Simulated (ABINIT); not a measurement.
# AgCl (Fm-3m): G0W0 with ABINIT, start to end, part 3 of 3

Aim: the G0W0 gap of AgCl (Fm-3m) on PBE, step by step.

ABINIT 10.8.3; PBE and many-body steps on it, plane waves. Known limits of the many-body steps: not at the basis limit; d shell near the gap, gap tends to lie low; no spin-orbit coupling; coarse k mesh.

So far. Step 4 (Empty states on the mesh, 4×4×4 mesh, 105 bands): On this mesh the gap is 0.921 eV. Step 5 (Screening, 4×4×4 mesh, 97 bands, screening to 149.7 eV): Local fields lower ε∞ by 8 %. On a Γ-centred mesh this coarse the value itself is usually too large, while a short band sum pulls it down.

### Step 6. Self-energy, 4×4×4 mesh, 97 bands, screening to 149.7 eV

The self-energy is evaluated for the states that the input lists, and the levels follow from it, in one-shot runs by the linearised quasiparticle equation.

This step: G0W0 on PBE, plane waves, norm-conserving pseudopotentials.

File run.abi:

```
acell 3*1.0 Angstrom
rprim 
  0.000000000000 2.798500000000 2.798500000000
  2.798500000000 0.000000000000 2.798500000000
  2.798500000000 2.798500000000 -0.000000000000
ntypat 2
znucl 47 17
natom 2
typat 1 2
xred 
  0.000000000000 0.000000000000 0.000000000000
  0.500000000000 0.500000000000 0.500000000000
pp_dirpath "pseudos"
pseudos "Ag.upf, Cl.upf"
ecut 37
ngkpt 4 4 4
nshiftk 1
shiftk 0 0 0
kptopt 1
chksymbreak 0
istwfk *1
occopt 1
irdwfk 1
optdriver 4
nband 97
gwcalctyp 0
ecutsigx 37
symsigma 1
nkptgw 2
kptgw 
  0.5000000000 0.0000000000 0.0000000000
  0.0000000000 0.0000000000 0.0000000000
bdgw 
  12 15
  11 17
ecuteps 5.5
irdscr 1
ppmodel 1
indata_prefix "in"
outdata_prefix "out"
tmpdata_prefix "tmp"
```

Started as:

```bash
$ OMP_NUM_THREADS=1 mpirun -n 8 abinit run.abi > log
```

Numbers of over 12 decimals in the logs are rounded to 6 here.

Output:

```text
.Version 10.8.3 of ABINIT. v10.8.2 released Aug 2026.

 Symmetries : space group Fm -3 m (#225); Bravais cF (face-center cubic)
[... echo of the input left out ...]
== DATASET  1 ==================================================================
-   mpi_nproc: 8, omp_nthreads: 1 (-1 if OMP is not activated)

--- !DatasetInfo
iteration_state: {dtset: 1, }
dimensions: {natom: 2, nkpt: 8, mband: 97, nsppol: 1, nspinor: 1, nspden: 1, mpw: 3218, }
cutoff_energies: {ecut:  37.0, pawecutdg:  -1.0, }
electrons: {nelect:   2.60000000E+01, charge:   0.00000000E+00, occopt:   1.00000000E+00, tsmear:   1.00000000E-02, }

 SIGMA: Calculation of the GW corrections

 Based on a program developped by R.W. Godby, V. Olevano, G. Onida, and L. Reining.
 Incorporated in ABINIT by V. Olevano, G.-M. Rignanese, and M. Torrent.
.Using double precision arithmetic ; gwpc =  8

[... cell and pseudopotentials left out ...]
--------------------------------------------------------------------------------

 ==== K-mesh for the wavefunctions ====
 Number of points in the irreducible wedge :     8
[... list of points left out ...]
 Together with 48 symmetry operations and time-reversal symmetry
 yields    64 points in the full Brillouin Zone.

 ==== Q-mesh for screening function ====
 Number of points in the irreducible wedge :     8
[... list of points left out ...]
 Together with 48 symmetry operations and time-reversal symmetry
 yields    64 points in the full Brillouin Zone.

 vcoul_init : cutoff-mode = AUXILIARY_FUNCTION
 q-points for optical limit:   1
     1)      0.000010    0.000020    0.000030
 setmesh: FFT mesh size selected  =    45x   45x   45
          total number of points  =        91125

 Number of electrons calculated from density =   26.0000; Expected =   26.0000
 average of density, n =  0.087896
 r_s =    1.3952
 omega_plasma =   28.5984 [eV]

 === KS Band Gaps ===
  >>>> For spin  1
   Minimum direct gap =   3.1244 [eV], located at k-point      :   0.0000  0.0000  0.0000
   Fundamental gap    =   0.9214 [eV], Top of valence bands at :   0.5000  0.0000  0.0000
                                       Bottom of conduction at :   0.0000  0.0000  0.0000
 SIGMA fundamental parameters:
 PLASMON POLE MODEL  1
 number of plane-waves for SigmaX                 3143
 number of plane-waves for SigmaC and W            169
 number of plane-waves for wavefunctions          3143
 number of bands                                    97
 number of independent spin polarizations            1
 number of spinorial components                      1
 number of k-points in IBZ                           8
 number of q-points in IBZ                           8
 number of symmetry operations                      48
 number of k-points in BZ                           64
 number of q-points in BZ                           64
 number of frequencies for dSigma/dE                 9
 frequency step for dSigma/dE [eV]                0.25
 number of omega for Sigma on real axis              0
 max omega for Sigma on real axis  [eV]           0.00
 zcut for avoiding poles [eV]                     0.10

 EPSILON^-1 parameters (SCR file):
 dimension of the eps^-1 matrix on file            169
 dimension of the eps^-1 matrix used               169
 number of plane-waves for wavefunctions          3143
 number of bands                                    97
 number of q-points in IBZ                           8
 number of frequencies                               2
 number of real frequencies                          1
 number of imag frequencies                          1

 matrix elements of self-energy operator (all in [eV])

 Perturbative Calculation

--- !SelfEnergy_ee
iteration_state: {dtset: 1, }
kpoint     : [   0.500,    0.000,    0.000, ]
spin       : 1
KS_gap     :    4.314
QP_gap     :    5.382
Delta_QP_KS:    1.069
data: !SigmaeeData |
     Band     E0 <VxcDFT>   SigX SigC(E0)      Z dSigC/dE  Sig(E)    E-E0       E
       12   4.308 -21.440 -26.390   3.905   0.797  -0.254 -22.273  -0.834   3.474
       13   4.308 -21.440 -26.390   3.905   0.797  -0.254 -22.273  -0.834   3.474
       14   8.621  -8.962  -4.759  -3.922   0.837  -0.195  -8.727   0.235   8.856
       15  10.699 -13.608  -7.669  -4.877   0.804  -0.244 -12.754   0.854  11.553

--- !SelfEnergy_ee
iteration_state: {dtset: 1, }
kpoint     : [   0.000,    0.000,    0.000, ]
spin       : 1
KS_gap     :    3.124
QP_gap     :    4.545
Delta_QP_KS:    1.420
data: !SigmaeeData |
     Band     E0 <VxcDFT>   SigX SigC(E0)      Z dSigC/dE  Sig(E)    E-E0       E
       11   2.105 -14.486 -18.706   2.897   0.790  -0.266 -15.531  -1.045   1.059
       12   2.105 -14.486 -18.706   2.897   0.790  -0.266 -15.531  -1.045   1.059
       13   2.105 -14.486 -18.706   2.897   0.790  -0.266 -15.531  -1.045   1.059
       14   5.229 -10.710  -6.457  -3.801   0.830  -0.204 -10.335   0.375   5.604
       15  15.026 -12.071  -6.770  -4.347   0.821  -0.217 -11.287   0.784  15.810
       16  15.026 -12.071  -6.770  -4.347   0.821  -0.217 -11.287   0.784  15.810
       17  15.026 -12.071  -6.770  -4.347   0.821  -0.217 -11.287   0.784  15.810

== END DATASET(S) ==============================================================
================================================================================

 -outvars: echo values of variables after computation  --------
           etotal      0.0000000000E+00
            nband          97
             nkpt           8
          spgroup         225
 [... the other variables as echoed above ...]

 Calculation completed.
```

Run time: 4.2 s. Hardware: 8 MPI ranks of Arm Neoverse V2, shared host; peak memory 1.3 GiB; 33 s of CPU time.

This step gave:

| Item | Value |
| --- | --- |
| G0W0 gap on the points computed | 2.13 eV |
| starting gap on the mesh | 0.9214 eV |
| k of the valence top | 0.5, 0, 0 |
| k of the conduction bottom | 0, 0, 0 |
| Z at the valence top | 0.797 |
| Z at the conduction bottom | 0.83 |
| least direct G0W0 gap on the computed points | 4.545 eV |

The gap on the mesh goes from 0.92 eV to 2.13 eV, a correction of +1.21 eV.

Limits: finite bands, cutoff and mesh; d shell near the gap, gap tends to lie low; no spin-orbit coupling; coarse k mesh. v1 is the top filled band, c1 the lowest empty one. The levels before and after the correction (eV, zero at the valence-band top of each column):

```csv
,conduction bottom,valence top
Kohn-Sham,0.92,0.00
G0W0,2.13,0.00
```

```csv
,level,energy (eV)
Kohn-Sham,(0.5 0 0) v2-v1,0.000
Kohn-Sham,(0.5 0 0) c1,4.314
Kohn-Sham,(0.5 0 0) c2,6.391
Kohn-Sham,Γ v3-v1,-2.203
Kohn-Sham,Γ c1,0.921
Kohn-Sham,Γ c2-c4,10.719
G0W0,(0.5 0 0) v2-v1,0.000
G0W0,(0.5 0 0) c1,5.382
G0W0,(0.5 0 0) c2,8.079
G0W0,Γ v3-v1,-2.415
G0W0,Γ c1,2.130
G0W0,Γ c2-c4,12.336
```

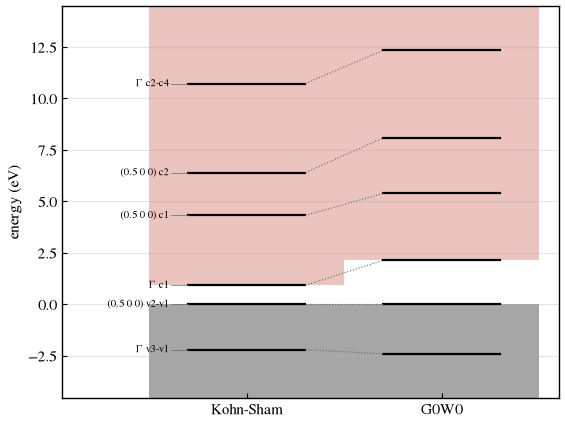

Levels before and after the correction. Shaded: valence and conduction bands.

### Step 7. Where the time went

Times are wall times on 8 MPI ranks of Arm Neoverse V2, shared host, good to a factor of about two.

```csv
step,time,share,memory (GiB)
ground state,6.5 s,12 %,0.61
bands along the symmetry lines,9.3 s,17 %,0.53
empty states on the mesh,24 s,45 %,4.8
screening,10 s,19 %,1.2
self-energy,4.2 s,8 %,1.3
```

### Step 8. Outcome

```
PBE gap              : 0.92 eV, indirect
G0W0 gap on the mesh : 2.13 eV
GW settings          : 4×4×4 mesh, 97 bands, screening to 149.7 eV, Godby-Needs plasmon pole
known limits         : not at the basis limit; d shell near the gap, gap tends to lie low; no spin-orbit coupling; coarse k mesh
```

**Reading.** G0W0 moves the gap on the mesh from 0.92 eV to 2.13 eV (+1.21 eV), with Z of 0.80 and 0.83 at the edges. Local fields lower the RPA ε∞ on this mesh from 5.62 to 5.18; a Γ-centred mesh this coarse tends to raise both, most where the direct gap is narrow, while a short band sum lowers them. Only 2 of the mesh's irreducible points were corrected, so a valley elsewhere could overtake. The dearest step here is «empty states on the mesh». Bands and cutoff are finite, so the gap is not at the basis limit. The miss can reach some tenths of an eV and take either sign; the mesh is an error of its own. In the G0W0 run levels were corrected at 2 k points alone, so a gap called «on the mesh» is the least over those, and an edge elsewhere would be missed. The 4×4×4 mesh is coarse for this cell, which bears on the long-range parts of exchange and screening. A d shell, filled or nearly so, lies near the gap. One-shot GW converges very slowly in bands there, not always from below, and on a semilocal start the gap tends to come out low; starts rich in exact exchange can overshoot instead. The many-body steps are scalar-relativistic: spin-orbit coupling is not in them.

[Paths, hosts, dates, memory and timing lines, banners, echoed tables and standing remarks are left out of the program output.]

[Logs are printed without paths, hosts, clocks, repeated set-up lines and the standing remarks that a program may print on its own settings, such as how far it seeks lower states.]

[Runs of the session that timed out or met a known fault of the program may be left out.]

[Hosts, paths, dates, database ids (printed as entryN), source tags and the programs' standing remarks are cut or masked in the printed files.]

[G0W0 gaps are taken among the corrected bands and points alone; a level outside them can change the order at an edge.]

[Where the unnamed code stands beside ABINIT at settings called matched, ABINIT's density can come from a denser mesh and the files from another edition; pairs whose starting gaps differed by over 0.03 eV were left out, so agreement reads better than it is.]
